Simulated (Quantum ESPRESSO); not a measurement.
# Zone-centre vibrations of PbI₂

PbI₂, trigonal, space group P3̄m1 (No. 164), with a = 4.542 Å and c = 7.065 Å. The modes were computed with PBEsol in Quantum ESPRESSO (a plane-wave cutoff of 952 eV and 6 × 6 × 4 k-points), at the computed lattice constants. Each line is drawn with a width of 4 cm⁻¹, chosen for the plot; the lines are those of transverse modes, and the longitudinal ones of polar modes lie higher.

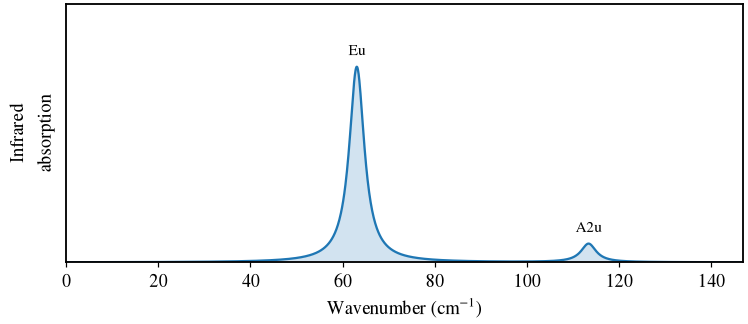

The primitive cell has three atoms, so there are 6 optical modes at the zone centre; they fall on four frequencies. In the infrared spectrum the Eu mode at 63.1 cm⁻¹ stands out.

| frequency (cm⁻¹) | modes | symmetry | infrared (strongest = 100) |
| --- | --- | --- | --- |
| 63.1 | 2 | Eu | 100 |
| 76.4 | 2 | Eg | 0 |
| 90.5 | 1 | A1g | 0 |
| 113.4 | 1 | A2u | 9.5 |

Its layers are held together partly by dispersion forces, which PBEsol leaves out, so spacings and soft modes between them are uncertain.

Wall times in the study that this comes from, which may hold more runs than are used here (PBEsol, PbI2, 3 atoms, k-mesh 6×6×4, cutoff 70 Ry), on shared hosts:

| program | run | hardware | wall time |
| --- | --- | --- | --- |
| Quantum ESPRESSO's pw.x | SCF | 4 MPI ranks of Intel Xeon 6975P-C (Granite Rapids) | 11 s |
| Quantum ESPRESSO's ph.x | phonons by linear response | 4 MPI ranks of Intel Xeon 6975P-C (Granite Rapids) | 5.1 min |
| Quantum ESPRESSO's dynmat.x | zone-centre modes, IR and Raman | 1 thread of Intel Xeon 6975P-C (Granite Rapids) | 0.71 s |

Each time is that of one step. Some steps read the files of earlier runs, which need not all be listed here.

[This study's Quantum ESPRESSO runs used version 7.5.]
